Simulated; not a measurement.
# Single-point calculation, with input and output: AgBr

The run: single-point calculation of AgBr (Fm-3m, 2 atoms in the cell). Method and program: DFT PBEsol, scalar-relativistic, plane waves, PAW, no spin polarisation.

The structure derives from an entry of the Crystallography Open Database.

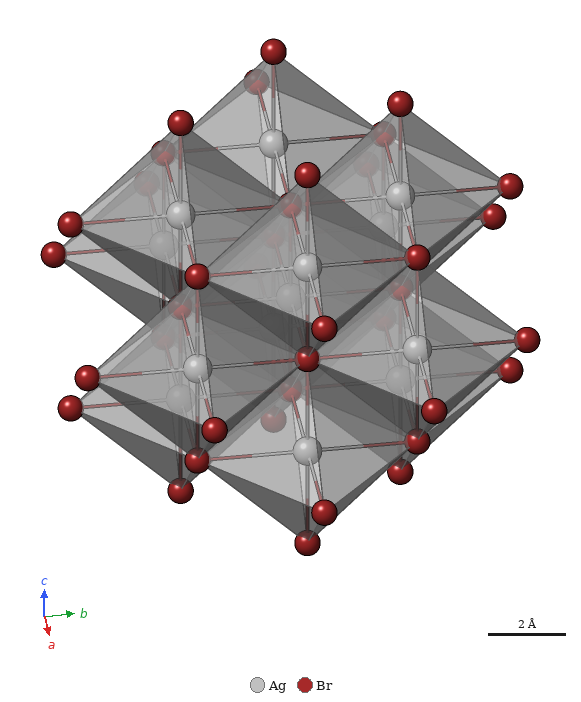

The input geometry (polyhedral view of the cell 4 times as large as that of the calculation, set on its symmetry axes, seen at an oblique angle; polyhedra are completed across the faces of the cell).

### Results in brief

```tsv
quantity	value
outcome	converged
space group (tolerance 0.01 Å)	Fm-3m (225)
electrons treated	26
free energy	−10259.2251 eV
Fermi energy	7.902 eV
gap on the k-point mesh	0.51 eV
pressure	−2.72 GPa
largest force (length of the vector)	under 0.001 eV/Å
hardware	8 threads of AMD EPYC (Zen 3), 32 GiB of memory available, shared host
wall time	0.51 s (CPU time 2.3 s)
peak memory	0.41 GiB
```

### Input
```yaml
crystal:
  lattice:
    - [0.0, 2.8956382764, 2.8956382764]
    - [2.8956382764, 0.0, 2.8956382764]
    - [2.8956382764, 2.8956382764, 0.0]
  atoms:
    - { symbol: Ag, position: [0.5, 0.5, 0.5] }
    - { symbol: Br, position: [0.0, 0.0, 0.0] }
basis:
  ecutwfc: 420
  ecutrho_ratio: 4
kpoints:
  mp_grid: { grid: [10, 10, 10] }
hamiltonian:
  xc: pbesol
scf:
  occupations: { method: gaussian, width: 0.05 }
output:
  forces: true
  stress: true
  eigenvalues: true
```

Launched with:
```bash
dft run input.yaml --threads 8 --pin off --max-ram 15360MiB --backend cpu --events-out ev --progress --plain --runs-dir out
```

### The program's output
```
Engine: dft, x86_64-unknown-linux-gnu
Pseudopotentials: kind: paw
Pseudopotential: Ag, paw, valence charge 19, recommended cutoff 420 eV (normal), Ag.paw
Pseudopotential: Br, paw, valence charge 7, recommended cutoff 420 eV (normal), Br.paw
Functional definition: PBEsol
  exchange = pbesol_x
  correlation = pbesol_c
Crystal: 2 atoms, lattice volume = 48.558 Å³
Basis set: ecut = 420 eV, 941 PW (Γ), exchange–correlation on 60×60×60 points (8 copies of the dense FFT grid, shifted against one another)
Bands: 17, of which v1, the nominal top of the filled ones, is band 13 counted from 1 (12 counted from 0)
Symmetry: 48 space group operations
Space group: Fm-3m (ITA 225), of the structure as read, at distance tolerance 3.6e-5 Å
k-points: 47 of 1000
Non-local potential: Ag, projectors of the file, l = 0: 3, l = 1: 2, l = 2: 2, l = 3: 1
Non-local potential: Br, projectors of the file, l = 0: 2, l = 1: 2, l = 2: 2
PAW form: soft (Blöchl's): semilocal exchange-correlation on the pseudo side does not see the compensation charge
PAW frozen core: Ag, regenerated for the run's functional, and the local potential with it (the file was generated under x = pbe(κ = 0.804, μ = 0.2195149727645171), c = pbe(β = 0.06672455060314922))
PAW frozen core: Br, regenerated for the run's functional, and the local potential with it (the file was generated under x = pbe(κ = 0.804, μ = 0.2195149727645171), c = pbe(β = 0.06672455060314922))
PAW one-centre angular grid: Ag, 590 points (default); XC on 64 Gauss nodes
PAW one-centre angular grid: Br, 110 points (default); XC on 64 Gauss nodes
Initial density: superposition of atomic densities (neutral atoms: chi_scale 0, normalization atom), corrected by the library's trained network
Initial wavefunctions: pseudopotential atomic-orbital guess
Functional: x = pbesol(κ = 0.804, μ = 0.12345679012345678), c = pbesol(β = 0.046)
SCF iter   1: F=—  HF=-10259.228378 eV  |F-HF|=—  |Δ(HF+E_count)|=         —  Δρ=5.63e-3  dr2=1.57e-2  ethr=1.77e-3  ⟨swp⟩=5.2  Hψ=3865  notcnv=0
preconditioner: auto → none  [insulator: Δε(μ)=0.443 eV  Ē_g=10.322 eV  σ=0.050 eV  W_gap=1.00  n_scr=14 (ndim 8)  ℏωp=22.6 eV  f_vac=0.025  D(μ)=0.00/eV (n_scr^D=0)  ε∞_Penn≈5.8]
SCF iter   2: F=—  HF=-10259.225565 eV  |F-HF|=—  |Δ(HF+E_count)|=   2.81e-3  Δρ=2.22e-3  dr2=1.60e-3  ethr=6.05e-5  ⟨swp⟩=2.7  Hψ=1872  notcnv=0
SCF iter   3: F=—  HF=-10259.225171 eV  |F-HF|=—  |Δ(HF+E_count)|=   3.95e-4  Δρ=7.88e-4  dr2=2.18e-4  ethr=6.14e-6  ⟨swp⟩=2.0  Hψ=1357  notcnv=0
SCF iter   4: F=—  HF=-10259.225140 eV  |F-HF|=—  |Δ(HF+E_count)|=   3.04e-5  Δρ=3.20e-4  dr2=2.69e-5  ethr=8.37e-7  ⟨swp⟩=2.1  Hψ=1036  notcnv=0
SCF iter   5: F=—  HF=-10259.225148 eV  |F-HF|=—  |Δ(HF+E_count)|=   8.07e-6  Δρ=3.61e-5  dr2=3.42e-7  ethr=1.04e-7  ⟨swp⟩=1.7  Hψ=1027  notcnv=0
SCF iter   6: F=-10259.225149 eV  HF=-10259.225149 eV  |F-HF|=2.09e-9  |Δ(HF+E_count)|=   1.49e-7  Δρ=3.72e-6  dr2=6.18e-9  ethr=3.85e-10  ⟨swp⟩=6.0  Hψ=3774  notcnv=0
SCF 1 converged in 6 iterations: F = -10259.225149 eV  dr2 = 6.18e-9
  greatest PAW one-centre occupation: 1.001 electrons in one spin orbital (limit 2), on the Ag atom at site 0 (counted from 0), in its partial waves of l = 0
```

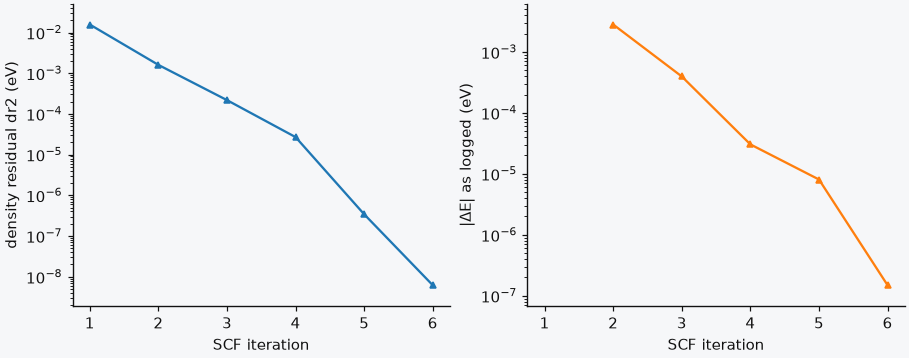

Convergence of the self-consistent field: density residual dr2 and size of the energy change against the SCF iteration. The residual falls at every step.

```
SCF converged after 6 iterations
Free energy (F): -10259.225149 eV
Harris-Foulkes:  -10259.225149 eV  (|F-HF|=2.09e-9)
Internal energy: -10259.225149 eV  (E = F + TS)
E sigma→0 (E₀):  -10259.225149 eV
Fermi energy:    7.901615 eV
--- Per-component energies (eV) ---
  E_band       = -373.701547
  E_kinetic    = 660.323956
  E_local      = -3363.858741  (includes V_loc(G=0)·N_el)
  E_nonlocal   = 156.764762
  E_hartree    = 1467.999879
  E_xc         = -442.543715
  E_vxc        = -334.740029  (∫ρ·V_xc dr)
  E_paw        = -6040.961937  (= ΣΔE_a)
  E_vpaw       = -428.196815  (= ΣTr[D̂ρ^β])
  E_aug_tail   = 0.000291  (compensation charges beyond the density's cutoff)
  E_ewald      = -2697.364653
  E_core_change = 0.415009  (= ΣΔE_core)
  E_smearing   = -0.000000  (= −TS)
  E_closure    = 0.000000  (closes the sum)
  Σ components = -10259.225149   (vs F -10259.225149, Δ=0.00e0)
--- Forces (eV/Å), atoms counted from 1 ---
  atom   1  Ag     0.00000000    -0.00000000    -0.00000000
  atom   2  Br    -0.00000000     0.00000000    -0.00000000
  max |Σ_I F_I| component: 1.91e-28 eV/Å
--- Stress (GPa, compression-positive) ---
       -2.719859       0.000000       0.000000
       -0.000000      -2.719859      -0.000000
       -0.000000       0.000000      -2.719859
  P = ⅓ Tr σ = -2.7199 GPa (-27.199 kbar)
--- Band table (eV; the first three rows and the last of 47) ---
  k-point 0: bands = ["-82.3076", "-45.8596", "-45.8596", "-45.8596", "-7.3065", "4.9327", "4.9327", "4.9349", "4.9349", "4.9349", "5.7861", "5.7861", "5.7861", "8.1521", "17.4677", "17.4677", "17.4677"]
  k-point 1: bands = ["-82.3076", "-45.8598", "-45.8596", "-45.8596", "-7.2693", "4.6568", "4.6568", "4.7329", "4.9615", "4.9615", "5.4885", "6.1047", "6.1047", "8.7474", "16.4328", "17.2588", "17.2588"]
  k-point 2: bands = ["-82.3076", "-45.8601", "-45.8597", "-45.8597", "-7.1691", "4.0070", "4.2381", "4.2381", "5.0330", "5.0330", "5.3719", "6.6405", "6.6405", "9.8362", "15.1696", "16.3025", "16.3025"]
  k-point 46: bands = ["-82.3076", "-45.8607", "-45.8605", "-45.8602", "-6.8285", "3.6389", "3.6921", "3.9654", "5.3246", "5.3297", "5.3896", "5.4238", "6.1175", "10.9820", "14.9062", "15.0614", "15.4815"]
```
